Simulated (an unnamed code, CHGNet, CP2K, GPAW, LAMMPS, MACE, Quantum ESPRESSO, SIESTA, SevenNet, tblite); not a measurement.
# Running glassy 55SiO2-25B2O3-10CaO-10K2O (mol %) (68 atoms) with GPAW

Wanted: GPAW inputs and outputs for glassy 55SiO2-25B2O3-10CaO-10K2O (mol %) (68 atoms), checked against a plane-wave reference.

Calculated with GPAW 26.7.0; the method is named at each step.

## 1. Starting point

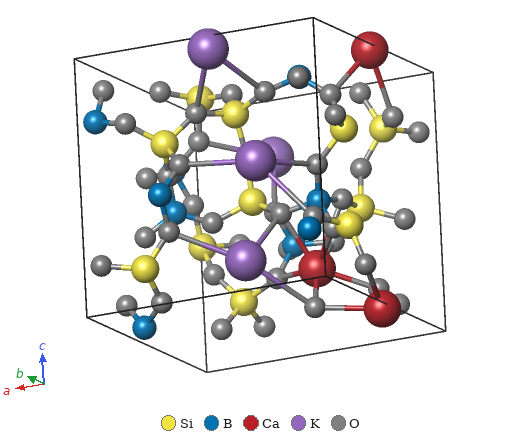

The cell as given, from a free direction (silicon yellow, boron blue, calcium red, potassium purple, oxygen grey). Bonds to atoms that aren't drawn are left out. Some periodic images of atoms are drawn too.

The cell holds 68 atoms: 11 Si, 10 B, 2 Ca, 4 K and 41 O. Its edges and angles: a = 9.642 Å, b = 9.642 Å, c = 9.642 Å, α = 90.0°, β = 90.0°, γ = 90.0°. 68 atoms (11 Si, 10 B, 2 Ca, 4 K, 41 O) placed at random at 2.27 g/cm³, melted at 3000 K for 20 ps at fixed volume with the Buckingham and Coulomb pair potential of Guillot and Sator (Geochim. Cosmochim. Acta 71, 1249 (2007)) with the boron terms of Wang et al. (J. Non-Cryst. Solids 498, 294 (2018)). Quenched from 3000 K to 300 K at 20 K/ps and fixed volume, held 10 ps at zero pressure, then minimised at fixed cell.

The yardstick, on the same geometry:

| Quantity | Value |
| --- | --- |
| method | Kohn-Sham DFT, PBE, SSSP efficiency 1.3.0 pseudopotentials, plane waves (Quantum ESPRESSO 7.5); sssp-pbe-1.3.0-efficiency, cutoffs 60/480 Ry, Γ point |
| r.m.s. force component | 0.9621 eV/Å |
| longest force | 3.171 eV/Å |
| pressure | -0.8833 GPa |
| gap (highest filled to lowest empty level) | 1.899 eV |
| time | 3.1 min on 2 MPI ranks of Arm Neoverse V1, shared host |
| CPU time | 6.2 min |

## 2. PBE, LCAO dzp, h 0.18 Å

Method: Kohn-Sham DFT, PBE, PAW, atomic orbitals (dzp).

run.py reads:

```python
import numpy as np
from ase.io import read
from gpaw import GPAW, FermiDirac

atoms = read("structure.xyz")
atoms.calc = GPAW(
    mode="lcao",
    basis="dzp",
    h=0.18,
    xc="PBE",
    kpts={"size": (1, 1, 1), "gamma": True},
    occupations=FermiDirac(0.05),
    maxiter=200,
    symmetry={"point_group": False},
    txt="gpaw.txt",
)
energy = atoms.get_potential_energy(force_consistent=True)
forces = atoms.get_forces()
print(f"energy {energy:.6f} eV")
print("forces (eV/A)")
for i, (a, f) in enumerate(zip(atoms, forces)):
    print(f"{i:4d} {a.symbol:2s} {f[0]:10.5f} {f[1]:10.5f} {f[2]:10.5f}")
print(f"Fermi level {atoms.calc.get_fermi_level():.4f} eV")
for k in range(len(atoms.calc.get_ibz_k_points())):
    for s in range(atoms.calc.get_number_of_spins()):
        e = atoms.calc.get_eigenvalues(kpt=k, spin=s)
        n = np.searchsorted(e, atoms.calc.get_fermi_level())
        print(f"k {k} spin {s} levels about the Fermi level:", np.round(e[max(n - 6, 0):n], 4).tolist(), "|", np.round(e[n:n + 6], 4).tolist())
```

structure.xyz reads:

```xyz
68
Lattice="9.64176 0.00000 0.00000 0.00000 9.64176 0.00000 0.00000 0.00000 9.64176" Properties=species:S:1:pos:R:3 pbc="T T T"
Si 5.22362 4.62641 4.67298
Si 7.03241 7.91396 6.41023
Si 1.40432 1.45137 7.46725
Si 0.80287 5.90818 6.43076
Si 7.25485 4.35181 8.87755
Si 2.18656 1.98495 4.51851
Si 6.91160 2.27893 1.70871
Si 8.77892 1.62300 4.18848
Si 7.55837 8.93213 1.62367
Si 5.11264 5.95118 7.63492
Si 0.50446 6.44735 2.66653
B 1.80002 1.39179 0.59364
B 2.40369 5.00205 4.18857
B 6.61058 9.36302 4.14470
B 9.49916 8.45303 7.50958
B 0.83797 9.06374 2.03113
B 8.70892 6.87004 0.05814
B 4.92347 1.99845 3.57005
B 8.93367 3.38339 6.66275
B 7.71659 5.93373 4.37630
B 2.58390 5.71351 8.67797
Ca 0.43089 4.23244 0.00328
Ca 3.22131 3.70571 2.05938
K 4.46953 9.22311 9.27287
K 4.40330 7.11012 1.82480
K 3.17127 8.43529 5.07089
K 5.82719 1.49457 7.09074
O 0.36060 7.46716 6.53316
O 5.72190 0.82109 3.78767
O 7.33593 3.34453 0.52779
O 7.77965 3.56446 7.55789
O 8.62735 2.54051 5.52184
O 1.98553 5.83365 5.29767
O 0.75832 1.36711 4.01097
O 1.66311 5.36477 2.98123
O 2.22397 1.51838 8.90860
O 6.02070 7.28657 7.53590
O 2.32685 1.53844 6.10391
O 9.39146 4.69322 6.19454
O 5.14369 3.00514 4.60895
O 5.72962 4.87593 8.68819
O 3.48212 1.67892 3.54499
O 1.46863 5.50400 7.88484
O 2.13767 3.60370 4.49393
O 3.86201 5.13915 3.90607
O 7.58980 7.63203 0.64802
O 3.64709 6.43134 8.14266
O 9.61081 6.38381 1.12799
O 5.08439 5.20318 6.19319
O 9.45336 7.76306 8.81720
O 2.71705 5.06790 0.24490
O 1.19461 7.94317 2.77731
O 1.36566 2.52161 1.25796
O 8.12376 8.82385 7.14888
O 8.20861 5.66415 9.02430
O 7.95166 0.24239 4.43482
[... 8 atom lines left out ...]
O 6.75145 8.47675 2.97603
O 8.84535 6.15385 3.59763
O 9.11725 9.31799 1.90772
O 5.38367 2.59951 2.26977
```

Started as:

```console
OMP_NUM_THREADS=1 python run.py > output.txt
```

Log:

```text
energy -478.859248 eV
forces (eV/A)
   0 Si    0.29068   -0.80830    0.63385
   1 Si    1.88537   -0.36401   -1.55370
   2 Si   -3.16163   -0.96432   -0.30103
   3 Si   -0.94024    0.12115   -0.52783
   4 Si    0.89231    1.09329   -1.30494
   5 Si   -0.63884    2.22269    0.03415
   6 Si    0.54600   -1.04118    1.88230
   7 Si   -1.48522   -0.37544    1.54464
   8 Si    1.54465   -1.02258    0.93156
   9 Si    0.45788   -0.70934   -1.24858
  10 Si   -1.87849    0.32052   -0.42176
  11 B    -2.40608    1.36548    1.52480
  12 B    -1.33176   -0.33318    2.59729
  13 B     0.78362    2.25855   -0.64424
  14 B    -0.56415   -1.88097    1.54290
  15 B    -2.30978    0.33899   -1.10320
  16 B     0.72604    2.78529   -1.36290
  17 B     2.22676   -1.81559    1.42282
  18 B     1.22416    0.17673   -1.31304
  19 B     0.06677    1.53140    1.05785
  20 B    -0.40013   -1.67679    0.63253
  21 Ca    0.72879   -0.12741   -0.16767
  22 Ca   -0.61310   -0.32731   -0.70137
  23 K    -0.22119    0.06581   -0.10069
[...]
60 O    -1.11592    0.14262   -2.00089
  61 O     1.27608   -1.05395    0.10080
  62 O     0.26605    1.42154   -1.05917
  63 O     0.51411    0.06298   -1.24765
  64 O    -1.13785   -1.32189   -0.41624
  65 O    -0.84894   -0.57122    0.65009
  66 O     1.89701    0.71409    0.13788
  67 O    -1.30925    1.17360   -1.57123
Fermi level 4.7579 eV
k 0 spin 0 levels about the Fermi level: [2.6634, 2.6747, 2.8948, 3.0371, 3.5062, 3.8991] | [5.6166, 7.1315, 7.2831, 7.5573, 7.749, 7.9897]
```

gpaw.txt:

```text
Input parameters:
  mode=LCAO(),
  basis={'default': 'dzp'},
  h=0.18,
  kpts=MonkhorstPack(size=(1, 1, 1), gamma=True),
  maxiter=200,
  occupations=Occupations(name='fermi-dirac', width=0.05, fixmagmom=False),
  symmetry=Symmetry(point_group=False),
  xc=XC(name='PBE')
Unit cell  # Å
| periodic |        x |        y |        z |  lengths |    angles |
|----------|----------|----------|----------|----------|-----------|
|      yes | 9.641760 | 0.000000 | 0.000000 | 9.641760 | 90.000000 |
|      yes | 0.000000 | 9.641760 | 0.000000 | 9.641760 | 90.000000 |
|      yes | 0.000000 | 0.000000 | 9.641760 | 9.641760 | 90.000000 |
Number of symmetries: 1
Symmetry operations  # r_c * U_cc + t_c -> r_c
|   | kind |            matrix            |
|---|------|------------------------------|
| 0 |  E   |  1, 0, 0,  0, 1, 0,  0, 0, 1 |
BZ-sampling:
  Number of BZ points: 1
  Number of IBZ points: 1
  Monkhorst-Pack size: [1, 1, 1]
  Monkhorst-Pack shift: [0, 0, 0]
[... lines left out ...]
eigensolver:
density mixing:
  MSR1-Mixer
occupation numbers:
  Fermi-Dirac:
    width: 0.0500  # eV
FastPoissonSolver using
    Stencil: 6*3+1=19 point O(h^6) finite-difference Laplacian
xc functional:
  name: PBE with 2 nearest neighbor stencil
interpolation: tri-quintic # 5. degree polynomial
convergence criteria:
- Maximum [total energy] change in last 3 cyles: 0.0005 eV / valence electron
- Maximum integral of absolute [dens]ity change: 0.0001 electrons / valence electron
- Maximum integral of absolute [eigenst]ate change: 4e-08 eV^2 / valence electron
maximum number of iterations: 200
SCF iterations
|iter     |      energy | eigst |  dens |
|---------|-------------|-------|-------|
|iter:   1| -512.246952 |      c|       |
|iter:   2| -503.803874 |      c| -0.86 |
|iter:   3| -478.458799 |      c| -0.91 |
|iter:   4| -478.739623 |      c| -1.52 |
|iter:   5| -478.880992 |      c| -1.82 |
|iter:   6| -478.860025c|      c| -2.49 |
|iter:   7| -478.859381c|      c| -3.09 |
|iter:   8| -478.859257c|      c| -3.54 |
|iter:   9| -478.859249c|      c| -3.99 |
|iter:  10| -478.859248c|      c| -4.48c|
Converged in 10 steps
Energy contributions relative to reference atoms: (reference = -279670.378109)
Energy contributions:
  Kinetic:         462.942147
  Coulomb:        -417.621757
  Zero:              8.868624
  External:          0.000000
  Xc:             -533.048262
  Entropy:          -0.000000
  Spinorbit:         0.000000
  ----------------------------
  Free energy:    -478.859248
  Extrapolated:   -478.859248
dipole moment: (27.542564, -11.364153, -42.856615)  # |e|*Ang
Fermi level: 4.758
Eigenvalues  # (at kpt = [0.000, 0.000, 0.000])
| band index |      eig [eV] | occ [0-2] |
|------------|---------------|-----------|
|          0 |       -36.718 |     2.000 |
|        ... |               |           |
|        180 |         2.267 |     2.000 |
|        181 |         2.321 |     2.000 |
[...]
|        195 |         8.263 |     0.000 |
|        ... |               |           |
|        229 |        11.311 |     0.000 |
Gap: 1.718 eV
Transition (v -> c):
  (s=0, k=0, n=187, [0.00, 0.00, 0.00]) -> (s=0, k=0, n=188, [0.00, 0.00, 0.00])
No difference between direct/indirect transitions
```

Banners, paths, timers and routine set-up lines are dropped from the logs unmarked, and long logs keep their key lines alone; longer cuts are marked.

Against the reference:

```
r.m.s. force component                           : 1.09 eV/Å
r.m.s. difference of force components            : 272.7 meV/Å
longest difference of force vectors              : 836 meV/Å
force difference over r.m.s. force               : 28.35 %
slope of forces against the reference's          : 1.101
correlation of force components                  : 0.9723
gap (highest filled to lowest empty level) : 1.718 eV
gap difference                                   : -0.1818 eV
```

This run lies far from the reference in forces at the same functional.

Length of the force difference by element (eV/Å):

```
element  atoms   mean   most
      B     10   0.16   0.29
     Ca      2   0.10   0.11
      K      4  0.057  0.098
      O     41   0.57   0.84
     Si     11   0.18   0.35
```

Levels nearest the highest filled one (eV from it): -1.24, -1.22, -1.00, -0.86, -0.39, 0.00, 1.72, 3.23, 3.38, 3.66, 3.85, 4.09.

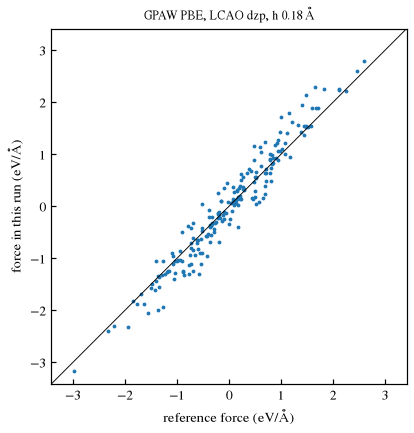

Force components against those of the reference; the line marks equality.

Local excerpt of 9 atoms (numbers count through the whole input) about O59, which has 4 bonded neighbours where the commonest count for O is 3; x, y, z are measured from there.

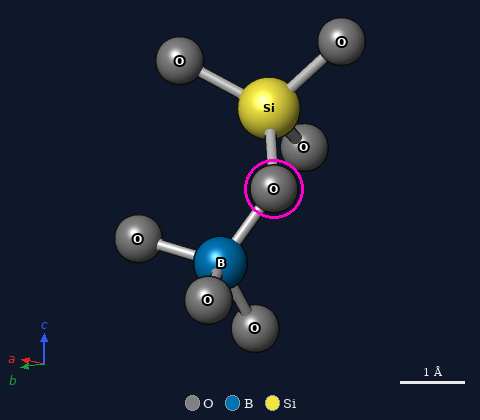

The atoms of the table, within 2.7 Å (arrows a, b, c point along x, y, z); some may hide others; the central atom is ringed.

| atom | x | y | z | distance (Å) | bonds | Fx | Fy | Fz (eV/Å) |
| --- | --- | --- | --- | --- | --- | --- | --- | --- |
| O59 | 0.00 | 0.00 | 0.00 | 0.00 | 4 | -1.93 | 0.39 | 0.64 |
| B14 | 0.52 | 0.68 | -1.18 | 1.45 | 4 | 0.78 | 2.26 | -0.64 |
| Si2 | 0.94 | -0.77 | 1.09 | 1.63 | 4 | 1.89 | -0.36 | -1.55 |
| O29 | -0.37 | 1.78 | -1.54 | 2.38 | 2 | -1.44 | 0.14 | -0.08 |
| O56 | 1.86 | 1.20 | -0.89 | 2.38 | 2 | 0.93 | -0.39 | 0.56 |
| O65 | 0.66 | -0.21 | -2.35 | 2.45 | 3 | -1.14 | -1.32 | -0.42 |
| O60 | 1.47 | -2.05 | 0.24 | 2.54 | 2 | 0.64 | -1.27 | -0.85 |
| O37 | -0.07 | -1.40 | 2.21 | 2.62 | 3 | -1.26 | 0.88 | 1.71 |
| O54 | 2.03 | 0.14 | 1.82 | 2.73 | 2 | -1.06 | 1.16 | -0.07 |

Atoms are counted from 1 here, from 0 in the log.

Forces lie 28 % from the reference's.

The difference per atom is largest on O (0.57 eV/Å on average, against 0.18 on Si).

## 3. LDA, LCAO dzp, h 0.18 Å

Method: Kohn-Sham DFT, LDA, PAW, atomic orbitals (dzp).

Changes to run.py since step 2:

```diff
@@ -9,3 +9,3 @@
     h=0.18,
-    xc="PBE",
+    xc="LDA",
     kpts={"size": (1, 1, 1), "gamma": True},
```

structure.xyz is that of step 2.

Log:

```text
energy -529.646085 eV
forces (eV/A)
   0 Si    0.27666   -0.81852    0.60116
   1 Si    1.84158   -0.37377   -1.51769
   2 Si   -3.11544   -0.96909   -0.27812
   3 Si   -0.91902    0.11562   -0.49872
   4 Si    0.89418    1.09427   -1.33296
   5 Si   -0.63514    2.24321    0.03384
   6 Si    0.54907   -1.05932    1.89132
   7 Si   -1.49637   -0.41030    1.52797
   8 Si    1.54037   -1.01638    0.96528
   9 Si    0.48619   -0.68481   -1.20553
  10 Si   -1.81336    0.32260   -0.42305
  11 B    -2.35679    1.30756    1.49199
  12 B    -1.30914   -0.35023    2.51558
  13 B     0.77532    2.23605   -0.64198
  14 B    -0.55291   -1.83872    1.50723
  15 B    -2.25411    0.33132   -1.08257
  16 B     0.72858    2.73442   -1.33995
  17 B     2.18612   -1.76158    1.39161
  18 B     1.18854    0.18090   -1.28650
  19 B     0.06822    1.51089    1.05573
  20 B    -0.38539   -1.65514    0.60708
  21 Ca    0.83514    0.02011   -0.22666
  22 Ca   -0.77336   -0.27116   -0.55453
  23 K    -0.19874    0.01702   -0.08601
[...]
60 O    -0.91544    0.15497   -1.56168
  61 O     0.93056   -0.80459    0.13154
  62 O     0.09864    1.10151   -1.01692
  63 O     0.44290    0.15231   -0.84838
  64 O    -0.91713   -0.91597   -0.39783
  65 O    -0.82901   -0.50208    0.66911
  66 O     1.85909    0.52068    0.16760
  67 O    -1.12928    0.95234   -1.20810
Fermi level 4.2692 eV
k 0 spin 0 levels about the Fermi level: [2.2809, 2.2915, 2.5143, 2.659, 3.1174, 3.5041] | [5.0343, 6.5601, 6.7019, 7.012, 7.2028, 7.4907]
```

gpaw.txt:

```text
Input parameters:
  mode=LCAO(),
  basis={'default': 'dzp'},
  h=0.18,
  kpts=MonkhorstPack(size=(1, 1, 1), gamma=True),
  maxiter=200,
  occupations=Occupations(name='fermi-dirac', width=0.05, fixmagmom=False),
  symmetry=Symmetry(point_group=False),
  xc=XC(name='LDA')
Unit cell  # Å
| periodic |        x |        y |        z |  lengths |    angles |
[... lines left out ...]
  Fermi-Dirac:
[... lines left out ...]
convergence criteria:
- Maximum [total energy] change in last 3 cyles: 0.0005 eV / valence electron
[... lines left out ...]
Converged in 9 steps
[... lines left out ...]
  Free energy:    -529.646085
  Extrapolated:   -529.646084
dipole moment: (27.407214, -11.320925, -43.008969)  # |e|*Ang
Fermi level: 4.269
Eigenvalues  # (at kpt = [0.000, 0.000, 0.000])
| band index |      eig [eV] | occ [0-2] |
|------------|---------------|-----------|
|          0 |       -36.552 |     2.000 |
|        ... |               |           |
|        180 |         1.892 |     2.000 |
|        181 |         1.946 |     2.000 |
[...]
|        195 |         7.725 |     0.000 |
|        ... |               |           |
|        229 |        10.778 |     0.000 |
Gap: 1.530 eV
Transition (v -> c):
  (s=0, k=0, n=187, [0.00, 0.00, 0.00]) -> (s=0, k=0, n=188, [0.00, 0.00, 0.00])
No difference between direct/indirect transitions
```

Compared with the plane-wave run:

| Item | Value |
| --- | --- |
| r.m.s. force component | 1.002 eV/Å |
| r.m.s. difference of force components | 178 meV/Å |
| longest difference of force vectors | 625.5 meV/Å |
| force difference over r.m.s. force | 18.5 % |
| slope of forces against the reference's | 1.025 |
| correlation of force components | 0.9844 |
| gap (highest filled to lowest empty level) | 1.53 eV |
| gap difference | -0.3691 eV |

Against the first run (28 %), the force difference from the reference is 19 %; another functional landing nearer a PBE reference means that errors partly cancel.

## 4. PBE, LCAO szp(dzp), h 0.18 Å

Method: Kohn-Sham DFT, PBE, PAW, atomic orbitals (szp(dzp)).

Changes to run.py since step 3:

```diff
@@ -7,5 +7,5 @@
     mode="lcao",
-    basis="dzp",
+    basis="szp(dzp)",
     h=0.18,
-    xc="LDA",
+    xc="PBE",
     kpts={"size": (1, 1, 1), "gamma": True},
```

structure.xyz is that of step 3.

Log:

```text
energy -453.295459 eV
forces (eV/A)
   0 Si    0.08830   -1.07851    0.78438
   1 Si    2.00575   -0.17776   -1.50888
   2 Si   -3.43460   -1.14795   -0.50779
   3 Si   -1.30134    0.30980   -1.00639
   4 Si    1.08220    1.02071   -1.42356
   5 Si   -0.68465    2.51651    0.06798
   6 Si    0.60312   -0.97507    1.96695
   7 Si   -1.64094   -0.52840    1.77226
   8 Si    1.47544   -1.13748    0.96272
   9 Si    0.47960   -0.69692   -1.36516
  10 Si   -1.99651    0.13081   -0.57466
  11 B    -2.29967    1.92335    1.49884
[...]
63 O    -0.28782   -0.53160   -1.70941
  64 O    -1.14900   -1.97617   -1.13624
  65 O     0.08662   -0.36789    0.03476
  66 O     0.96880    0.79540    0.03713
  67 O    -1.32983    1.63802   -2.27554
Fermi level 4.9109 eV
k 0 spin 0 levels about the Fermi level: [2.7981, 2.8132, 3.0589, 3.1968, 3.7218, 4.0894] | [5.7323, 7.1901, 7.3261, 7.7105, 7.9274, 8.0825]
```

gpaw.txt:

```text
Input parameters:
  mode=LCAO(),
  basis={'default': 'szp(dzp)'},
  h=0.18,
  kpts=MonkhorstPack(size=(1, 1, 1), gamma=True),
  maxiter=200,
  occupations=Occupations(name='fermi-dirac', width=0.05, fixmagmom=False),
  symmetry=Symmetry(point_group=False),
  xc=XC(name='PBE')
[... lines left out ...]
  Fermi-Dirac:
[... lines left out ...]
convergence criteria:
- Maximum [total energy] change in last 3 cyles: 0.0005 eV / valence electron
[... lines left out ...]
Converged in 9 steps
[... lines left out ...]
  Free energy:    -453.295459
[... lines left out ...]
Fermi level: 4.911
[... lines left out ...]
|          0 |       -36.707 |     2.000 |
|        ... |               |           |
|        180 |         2.375 |     2.000 |
|        181 |         2.408 |     2.000 |
[...]
|        195 |         8.209 |     0.000 |
|        ... |               |           |
|        229 |        11.663 |     0.000 |
Gap: 1.643 eV
Transition (v -> c):
  (s=0, k=0, n=187, [0.00, 0.00, 0.00]) -> (s=0, k=0, n=188, [0.00, 0.00, 0.00])
No difference between direct/indirect transitions
```

Numbers from this run, and their distance from the reference:

* r.m.s. force component: 1.264 eV/Å
* r.m.s. difference of force components: 475.5 meV/Å
* longest difference of force vectors: 1618 meV/Å
* force difference over r.m.s. force: 49.42 %
* slope of forces against the reference's: 1.241
* correlation of force components: 0.9445
* gap (highest filled to lowest empty level): 1.643 eV
* gap difference: -0.2564 eV

This is a coarse setting, run to see what it loses.

Against the first run (28 %), the force difference from the reference is 49 %, with 634 basis functions against 940: the smaller basis costs accuracy.

The forces add up to 0.52 eV/Å instead of zero, usually a sign of too coarse a grid.

(Continued in part 2 of 2.)

[Also dropped from logs without a mark: logging warnings of Python, and SIESTA's first energy breakdown and zero terms.]

[Logs are printed without paths, hosts, clocks, repeated set-up lines and the standing remarks that a program may print on its own settings, such as how far it seeks lower states.]

[Hosts, paths, dates, database ids (printed as entryN), source tags and the programs' standing remarks are cut or masked in the printed files.]
